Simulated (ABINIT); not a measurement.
# PbS (R3m): G0W0 with ABINIT, start to end, part 2 of 3

How does a plane-wave GW calculation on PbS (R3m) run from the first input to the gap?

ABINIT 10.8.3; LDA and many-body steps on it, plane waves. Known limits of the many-body steps: not at the basis limit; model gap, bands may invert with spin-orbit coupling; mesh may overstate the screening; no spin-orbit coupling; coarse k mesh.

So far. Step 2 (Ground state): The gap is direct, at (0.500, 0.000, 0.000).

### 3. Bands along the symmetry lines

Level of this step: DFT, LDA, plane waves, norm-conserving pseudopotentials (ABINIT).

The cheap functional maps the bands first; the places of the edges decide which points the dearer methods must see.

File run.abi:

```
acell 3*1.0 Angstrom
rprim 
  2.112661705785 1.219745804520 3.451916251808
  -2.112661705785 1.219745804520 3.451916251808
  0.000000000000 -2.439491609106 3.451916251784
ntypat 2
znucl 82 16
natom 2
typat 1 2
xred 
  0.980565780000 0.980565780000 0.980565780000
  0.475035550000 0.475035550000 0.475035550000
pp_dirpath "pseudos"
pseudos "Pb.upf, S.upf"
ecut 32
iscf -2
irdden 1
kptopt 0
nkpt 59
kpt 
  0.00000000 0.00000000 0.00000000
  0.06250000 0.06250000 0.06250000
  0.12500000 0.12500000 0.12500000
  0.18750000 0.18750000 0.18750000
  0.25000000 0.25000000 0.25000000
  0.31250000 0.31250000 0.31250000
  0.37500000 0.37500000 0.37500000
  0.43750000 0.43750000 0.43750000
  0.50000000 0.50000000 0.50000000
  0.53126179 0.46873821 0.50000000
  0.56252358 0.43747642 0.50000000
  0.59378537 0.40621463 0.50000000
  0.62504716 0.37495284 0.50000000
  0.65630895 0.34369105 0.50000000
  0.68757074 0.31242926 0.50000000
  0.71883253 0.28116747 0.50000000
  0.75009432 0.24990568 0.50000000
  0.50000000 -0.24990568 0.24990568
  0.50000000 -0.21866747 0.21866747
  0.50000000 -0.18742926 0.18742926
  0.50000000 -0.15619105 0.15619105
  0.50000000 -0.12495284 0.12495284
  0.50000000 -0.09371463 0.09371463
  0.50000000 -0.06247642 0.06247642
  0.50000000 -0.03123821 0.03123821
  0.50000000 0.00000000 0.00000000
  0.43750000 0.00000000 0.00000000
  0.37500000 0.00000000 0.00000000
  0.31250000 0.00000000 0.00000000
  0.25000000 0.00000000 0.00000000
  0.18750000 0.00000000 0.00000000
  0.12500000 0.00000000 0.00000000
  0.06250000 0.00000000 0.00000000
  0.00000000 0.00000000 0.00000000
  0.04686911 -0.04686911 0.00000000
  0.09373821 -0.09373821 0.00000000
  0.14060732 -0.14060732 0.00000000
  0.18747642 -0.18747642 0.00000000
  0.23434552 -0.23434552 0.00000000
  0.28121463 -0.28121463 0.00000000
  0.32808373 -0.32808373 0.00000000
  0.37495284 -0.37495284 -0.00000000
  0.62504716 0.00000000 0.37495284
  0.60941627 0.00000000 0.39058373
  0.59378537 0.00000000 0.40621463
  0.57815448 0.00000000 0.42184552
  0.56252358 0.00000000 0.43747642
  0.54689268 0.00000000 0.45310732
  0.53126179 0.00000000 0.46873821
  0.51563090 0.00000000 0.48436910
  0.50000000 0.00000000 0.50000000
  0.43750000 0.00000000 0.43750000
  0.37500000 0.00000000 0.37500000
  0.31250000 0.00000000 0.31250000
  0.25000000 0.00000000 0.25000000
  0.18750000 0.00000000 0.18750000
  0.12500000 0.00000000 0.12500000
  0.06250000 0.00000000 0.06250000
  0.00000000 0.00000000 0.00000000
istwfk *1
nband 21
nbdbuf 2
tolwfr 1e-08
nstep 40
prtwf 0
prtvol 0
indata_prefix "in"
outdata_prefix "out"
tmpdata_prefix "tmp"
```

Command:

```sh
$ OMP_NUM_THREADS=1 mpirun -n 4 abinit run.abi > log
```

Numbers of over 12 decimals in the logs are rounded to 6 here.

Log:

```text
.Version 10.8.3 of ABINIT. v10.8.2 released Aug 2026.

 Symmetries : space group R3 m (#160); Bravais hR (rhombohedral)
[... echo of the input left out ...]
== DATASET  1 ==================================================================
-   mpi_nproc: 4, omp_nthreads: 1 (-1 if OMP is not activated)

--- !DatasetInfo
iteration_state: {dtset: 1, }
dimensions: {natom: 2, nkpt: 59, mband: 21, nsppol: 1, nspinor: 1, nspden: 1, mpw: 3138, }
cutoff_energies: {ecut:  32.0, pawecutdg:  -1.0, }
electrons: {nelect:   2.80000000E+01, charge:   0.00000000E+00, occopt:   1.00000000E+00, tsmear:   1.00000000E-02, }

 Real(R)+Recip(G) space primitive vectors, cartesian coordinates (Bohr,Bohr^-1):
 R(1)=  3.9923520  2.3049855  6.5231763  G(1)=  0.1252395  0.0723070  0.0510999
 R(2)= -3.9923520  2.3049855  6.5231763  G(2)= -0.1252395  0.0723070  0.0510999
 R(3)=  0.0000000 -4.6099710  6.5231763  G(3)=  0.0000000 -0.1446141  0.0510999
 Unit cell volume ucvol=  3.6016988E+02 bohr^3
 Angles (23,13,12)=  5.99750259E+01  5.99750259E+01  5.99750259E+01 degrees

 getcut: wavevector=  0.0000  0.0000  0.0000  ngfft=  45  45  45
         ecut(hartree)=     32.000   => boxcut(ratio)=   2.16317

--- Pseudopotential description ------------------------------------------------
- Pb Generated using ONCVPSP code by D. R. Hamann
- 82.00000  22.00000  180309                  znucl, zion, pspdat
12 -1012 2 -1 1638                            pspcod,pspxc,lmax,lloc,mmax
     nproj     2     2     2
  pspatm : epsatm=   27.30978712
         --- l  ekb(1:nproj) -->
             0   16.851372    2.162897
             1    7.374276    1.238028
             2    3.349308    0.414357
 pspatm: atomic psp has been read  and splines computed

- S Generated using ONCVPSP code by D. R. Hamann
- 16.00000   6.00000  180309                  znucl, zion, pspdat
12 -1012 2 -1 1132                            pspcod,pspxc,lmax,lloc,mmax
     nproj     2     2     2
  pspatm : epsatm=    8.64647033
         --- l  ekb(1:nproj) -->
[...]
pspatm: atomic psp has been read  and splines computed

--------------------------------------------------------------------------------

================================================================================
 prteigrs : about to open file out_EIG
 Non-SCF case, kpt    1 (  0.00000  0.00000  0.00000), residuals and eigenvalues=
  6.14E-09  5.86E-09  5.00E-09  8.23E-09  4.10E-09  1.32E-09  3.16E-09  4.66E-09
  7.54E-09  2.03E-09  2.22E-09  3.24E-09  5.43E-09  2.57E-09  4.85E-09  3.63E-09
  4.22E-09  6.61E-09  9.36E-09  6.15E-09  2.69E-05
 -4.8972E+00 -2.7494E+00 -2.7494E+00 -2.7494E+00 -3.7509E-01 -3.7509E-01
 -3.7509E-01 -3.7478E-01 -3.7478E-01 -2.5324E-01  1.1717E-02  1.6330E-01
  1.6330E-01  1.6343E-01  4.2096E-01  4.2185E-01  4.2185E-01  4.8477E-01
[...]
Non-SCF case, kpt    2 (  0.06250  0.06250  0.06250), residuals and eigenvalues=
[...]
Non-SCF case, kpt    3 (  0.12500  0.12500  0.12500), residuals and eigenvalues=
[...]
9.31E-09  4.03E-09  2.67E-09  6.00E-09  8.32E-05
[...]
Non-SCF case, kpt   58 (  0.06250  0.00000  0.06250), residuals and eigenvalues=
[...]
Non-SCF case, kpt   59 (  0.00000  0.00000  0.00000), residuals and eigenvalues=
[...]
-3.7509E-01 -3.7478E-01 -3.7478E-01 -2.5324E-01  1.1717E-02  1.6330E-01
  1.6330E-01  1.6343E-01  4.2096E-01  4.2185E-01  4.2185E-01  4.8477E-01
[...]
--- !ResultsGS
iteration_state: {dtset: 1, }
comment   : Summary of ground state results
lattice_vectors:
- [  3.9923520,   2.3049855,   6.5231763, ]
- [ -3.9923520,   2.3049855,   6.5231763, ]
- [  0.0000000,  -4.6099710,   6.5231763, ]
lattice_lengths: [   7.98772,    7.98772,    7.98772, ]
lattice_angles: [ 59.975,  59.975,  59.975, ] # degrees, (23, 13, 12)
lattice_volume:   3.6016988E+02
convergence: {deltae:  0.000E+00, res2:  0.000E+00, residm:  9.999E-09, diffor:  0.000E+00, }
etotal    :  -2.20806422E+02
entropy   :   0.00000000E+00
fermie    :   2.36618402E-01
cartesian_stress_tensor: null
pressure_GPa: null
xred      :
- [  9.8057E-01,   9.8057E-01,   9.8057E-01, Pb]
- [  4.7504E-01,   4.7504E-01,   4.7504E-01,  S]
cartesian_forces: null
force_length_stats: {min: null, max: null, mean: null, }

 Integrated electronic density in atomic spheres:
 ------------------------------------------------
 Atom  Sphere_radius  Integrated_density
[...]
================================================================================

 ----iterations are completed or convergence reached----

 Mean square residual over all n,k,spin=   50.392E-10; max=  99.989E-10
 reduced coordinates (array xred) for    2 atoms
       0.980565780000      0.980565780000      0.980565780000
       0.475035550000      0.475035550000      0.475035550000

 cartesian coordinates (angstrom) at end:
    1     -0.000000    -6.472e-11    10.154493
    2      0.000000    -3.135e-11     4.919349
 length scales=  1.889726125908  1.889726125908  1.889726125908 bohr
              =  1.000000000000  1.000000000000  1.000000000000 angstroms
 prteigrs : about to open file out_EIG
 Eigenvalues (hartree) for nkpt=  59  k points:
 kpt#   1, nband= 21, wtk=  1.00000, kpt=  0.0000  0.0000  0.0000 (reduced coord)
[...]
kpt#   2, nband= 21, wtk=  1.00000, kpt=  0.0625  0.0625  0.0625 (reduced coord)
[...]
kpt#   3, nband= 21, wtk=  1.00000, kpt=  0.1250  0.1250  0.1250 (reduced coord)
[...]
kpt#  58, nband= 21, wtk=  1.00000, kpt=  0.0625  0.0000  0.0625 (reduced coord)
[...]
0.41754    0.47240    0.49653    0.49674    0.57042
 kpt#  59, nband= 21, wtk=  1.00000, kpt=  0.0000  0.0000  0.0000 (reduced coord)
  -4.89718   -2.74943   -2.74943   -2.74943   -0.37509   -0.37509   -0.37509   -0.37478
  -0.37478   -0.25324    0.01172    0.16330    0.16330    0.16343    0.42096    0.42185
   0.42185    0.48477    0.48477    0.48539    0.55084

== END DATASET(S) ==============================================================
================================================================================

 -outvars: echo values of variables after computation  --------
            nband          21
             nkpt          59
          spgroup         160
 [... the other variables as echoed above ...]

 Calculation completed.
```

Wall time 24 s (4 MPI ranks of Arm Neoverse V1, shared host); peak memory 0.31 GiB.

Numbers from this step:

* gap: 0.3282 eV
* k of the valence top: 0.5, 0, 0
* k of the conduction bottom: 0.5, 0, 0
* least direct gap: 0.3282 eV

The gap is 0.328 eV, as in the run before at this level.

The electronic bands at the labelled points (eV, zero at the top of the highest filled band):

| point | band 11 | band 12 | band 13 | band 14 | band 15 | band 16 | band 17 | band 18 |
| --- | --- | --- | --- | --- | --- | --- | --- | --- |
| Γ | -6.12 | -2.00 | -2.00 | -1.99 | 5.02 | 5.04 | 5.04 | 6.75 |
| T | -8.77 | -1.61 | -1.61 | -0.04 | 0.37 | 1.94 | 1.94 | 8.50 |
| H2 | -7.94 | -4.24 | -4.23 | -0.91 | 2.12 | 4.60 | 4.60 | 8.05 |
| jump to H0 | -7.94 | -4.24 | -4.23 | -0.91 | 2.12 | 4.60 | 4.60 | 8.05 |
| L | -8.78 | -1.61 | -1.61 | 0.00 | 0.33 | 1.94 | 1.94 | 8.51 |
| Γ | -6.12 | -2.00 | -2.00 | -1.99 | 5.02 | 5.04 | 5.04 | 6.75 |
| S0 | -7.97 | -4.58 | -2.76 | -2.38 | 3.27 | 4.05 | 4.95 | 6.16 |
| jump to S2 | -7.97 | -4.58 | -2.76 | -2.38 | 3.27 | 4.05 | 4.95 | 6.16 |
| F | -7.25 | -4.99 | -3.26 | -3.25 | 3.87 | 5.43 | 5.52 | 5.54 |
| Γ | -6.12 | -2.00 | -2.00 | -1.99 | 5.02 | 5.04 | 5.04 | 6.75 |

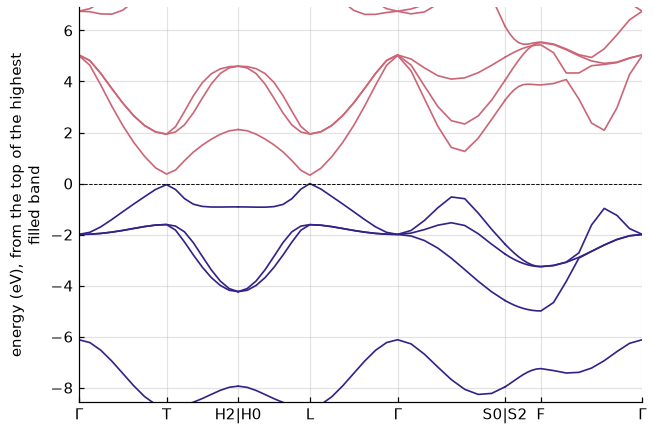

Electronic bands along the path; lines of filled and empty bands in two colours.

### 4. Empty states on the mesh, 4×4×4 mesh, 86 bands

The sums over transitions need many empty states on a uniform mesh; this step solves for them.

File run.abi:

```
acell 3*1.0 Angstrom
rprim 
  2.112661705785 1.219745804520 3.451916251808
  -2.112661705785 1.219745804520 3.451916251808
  0.000000000000 -2.439491609106 3.451916251784
ntypat 2
znucl 82 16
natom 2
typat 1 2
xred 
  0.980565780000 0.980565780000 0.980565780000
  0.475035550000 0.475035550000 0.475035550000
pp_dirpath "pseudos"
pseudos "Pb.upf, S.upf"
ecut 32
ngkpt 4 4 4
nshiftk 1
shiftk 0 0 0
kptopt 1
chksymbreak 0
irdden 1
istwfk *1
nband 86
prtvol 0
optdriver 6
gwr_task "HDIAGO"
paral_kgb 0
occopt 1
indata_prefix "in"
outdata_prefix "out"
tmpdata_prefix "tmp"
```

Log:

```text
[banner, memory and clock lines left out]
.Version 10.8.3 of ABINIT. v10.8.2 released Aug 2026.

 Symmetries : space group R3 m (#160); Bravais hR (rhombohedral)
[... echo of the input left out ...]
== DATASET  1 ==================================================================
-   mpi_nproc: 4, omp_nthreads: 1 (-1 if OMP is not activated)

--- !DatasetInfo
iteration_state: {dtset: 1, }
dimensions: {natom: 2, nkpt: 13, mband: 86, nsppol: 1, nspinor: 1, nspden: 1, mpw: 3138, }
cutoff_energies: {ecut:  32.0, pawecutdg:  -1.0, }
electrons: {nelect:   2.80000000E+01, charge:   0.00000000E+00, occopt:   1.00000000E+00, tsmear:   1.00000000E-02, }

.Using double precision arithmetic; gwpc =  8

- Reading GS density from: in_DEN

--- Pseudopotential description ------------------------------------------------
- Pb Generated using ONCVPSP code by D. R. Hamann
- 82.00000  22.00000  180309                  znucl, zion, pspdat
12 -1012 2 -1 1638                            pspcod,pspxc,lmax,lloc,mmax
     nproj     2     2     2
  pspatm : epsatm=   27.30978712
         --- l  ekb(1:nproj) -->
             0   16.851372    2.162897
             1    7.374276    1.238028
             2    3.349308    0.414357
 pspatm: atomic psp has been read  and splines computed

- S Generated using ONCVPSP code by D. R. Hamann
- 16.00000   6.00000  180309                  znucl, zion, pspdat
12 -1012 2 -1 1132                            pspcod,pspxc,lmax,lloc,mmax
     nproj     2     2     2
  pspatm : epsatm=    8.64647033
         --- l  ekb(1:nproj) -->
             0    6.829465    0.577472
             1    3.264508    0.889325
             2   -2.858321   -0.603195
 pspatm: atomic psp has been read  and splines computed

   1.00677521E+03                                ecore*ucvol(ha*bohr**3)

 Total charge density [el/Bohr^3]
)     Maximum=    2.2540E+00  at reduced coord.    0.0222    0.9111    0.9333
)     Minimum=    2.8381E-03  at reduced coord.    0.2222    0.2222    0.2222
   Integrated=    2.8000E+01

 === KS gaps after direct diagonalization ===
 Direct band gap semiconductor
 Fundamental gap:     0.328 (eV)
   VBM:     6.439 (eV) at k: [ 5.0000E-01,  0.0000E+00,  0.0000E+00]
   CBM:     6.767 (eV) at k: [ 5.0000E-01,  0.0000E+00,  0.0000E+00]
 Direct gap:         0.328 (eV) at k: [ 5.0000E-01,  0.0000E+00,  0.0000E+00]

== END DATASET(S) ==============================================================

 -outvars: echo values of variables after computation  --------
           etotal      0.0000000000E+00
            nband          86
             nkpt          13
          spgroup         160
 [... the other variables as echoed above ...]

 Calculation completed.
```

The job ended after 98 s (4 MPI ranks; peak memory 2.3 GiB; 6.5 min of CPU time).

This step gave:

```
gap                                                           : 0.3282 eV
k of the valence top                                          : 0.5, 0, 0
k of the conduction bottom                                    : 0.5, 0, 0
least direct gap                                              : 0.3282 eV
k points computed                                             : 13
lowest point of the top converged band, above the valence top : 55.1586 eV
```

On this mesh the gap is 0.328 eV.

### 5. Screening, 4×4×4 mesh, 78 bands, screening to 130.6 eV

The RPA dielectric matrix is built and inverted for each q.

This step: RPA screening on LDA, plane waves, norm-conserving pseudopotentials.

Changes to run.abi since step 4:

```diff
@@ -20,10 +20,11 @@
 chksymbreak 0
-irdden 1
 istwfk *1
-nband 86
-prtvol 0
-optdriver 6
-gwr_task "HDIAGO"
-paral_kgb 0
 occopt 1
+irdwfk 1
+optdriver 3
+nband 78
+ecuteps 4.8
+inclvkb 2
+awtr 1
+symchi 1
 indata_prefix "in"
```

Log:

```text
.Version 10.8.3 of ABINIT. v10.8.2 released Aug 2026.

 Symmetries : space group R3 m (#160); Bravais hR (rhombohedral)
[... echo of the input left out ...]
== DATASET  1 ==================================================================
-   mpi_nproc: 4, omp_nthreads: 1 (-1 if OMP is not activated)

--- !DatasetInfo
iteration_state: {dtset: 1, }
dimensions: {natom: 2, nkpt: 13, mband: 78, nsppol: 1, nspinor: 1, nspden: 1, mpw: 3138, }
cutoff_energies: {ecut:  32.0, pawecutdg:  -1.0, }
electrons: {nelect:   2.80000000E+01, charge:   0.00000000E+00, occopt:   1.00000000E+00, tsmear:   1.00000000E-02, }

 SCREENING: Calculation of the susceptibility and dielectric matrices

 Based on a program developped by R.W. Godby, V. Olevano, G. Onida, and L. Reining.
 Incorporated in ABINIT by V. Olevano, G.-M. Rignanese, and M. Torrent.
.Using double precision arithmetic ; gwpc =  8

[... cell and pseudopotentials left out ...]
--------------------------------------------------------------------------------

 ==== K-mesh for the wavefunctions ====
 Number of points in the irreducible wedge :    13
[... list of points left out ...]
 Together with  6 symmetry operations and time-reversal symmetry
 yields    64 points in the full Brillouin Zone.

 ==== Q-mesh for the screening function ====
 Number of points in the irreducible wedge :    13
[... list of points left out ...]
 Together with  6 symmetry operations and time-reversal symmetry
 yields    64 points in the full Brillouin Zone.

 setmesh: FFT mesh size selected  =    27x   27x   27
          total number of points  =        19683

 vcoul_init : cutoff-mode = AUXILIARY_FUNCTION
 q-points for optical limit:   1
     1)      0.000010    0.000020    0.000030

- screening: taking advantage of time-reversal symmetry
- Maximum band index for partially occupied states nbvw = 14
- Remaining bands to be divided among processors   nbcw = 64
- Number of bands treated by each node ~16

 Number of electrons calculated from density =   28.0000; Expected =   28.0000
 average of density, n =  0.077741
 r_s =    1.4535
 omega_plasma =   26.8956 [eV]

 calculating chi0 at frequencies [eV] :
  1    0.000000E+00    0.000000E+00
  2    0.000000E+00    2.689558E+01

--------------------------------------------------------------------------------
  q-point number  1        q = ( 0.000000, 0.000000, 0.000000) [r.l.u.]
--------------------------------------------------------------------------------
[... chi0 elements left out ...]
 For q-point:  0.000010 0.000020 0.000030
  dielectric constant =  71.2244
  dielectric constant without local fields =  77.5856

  Average fulfillment of the sum rule on Im[epsilon] for q-point    1 :     62.07  [%]
[... wings left out ...]
  q-point number  2        q = ( 0.250000, 0.000000, 0.000000) [r.l.u.]
--------------------------------------------------------------------------------
[... chi0 elements left out ...]
  Average fulfillment of the sum rule on Im[epsilon] for q-point    2 :     78.37  [%]

 [... 11 further q-points ...]
```

Run time: 41 s. Hardware: 4 MPI ranks; peak memory 0.84 GiB; 2.7 min of CPU time.

This step gave:

```yaml
eps_infinity_with_local_fields_on_this_mesh_along_the_program_s_q_direction: 71.22
the_same_without_local_fields: 77.59
plasma_frequency: 26.90 eV
plane_waves_in_the_screening_matrix: 169
```

Local fields lower ε∞ by 8 %. On a Γ-centred mesh this coarse the value itself is usually too large, while a short band sum pulls it down.

(Part 2 of 3 ends here.)

[Paths, hosts, dates, memory and timing lines, banners, echoed tables and standing remarks are left out of the program output.]

[Logs are printed without paths, hosts, clocks, repeated set-up lines and the standing remarks that a program may print on its own settings, such as how far it seeks lower states.]

[Runs of the session that timed out or met a known fault of the program may be left out.]

[Hosts, paths, dates, database ids (printed as entryN), source tags and the programs' standing remarks are cut or masked in the printed files.]

[G0W0 gaps are taken among the corrected bands and points alone; a level outside them can change the order at an edge.]

[Where the unnamed code stands beside ABINIT at settings called matched, ABINIT's density can come from a denser mesh and the files from another edition; pairs whose starting gaps differed by over 0.03 eV were left out, so agreement reads better than it is.]
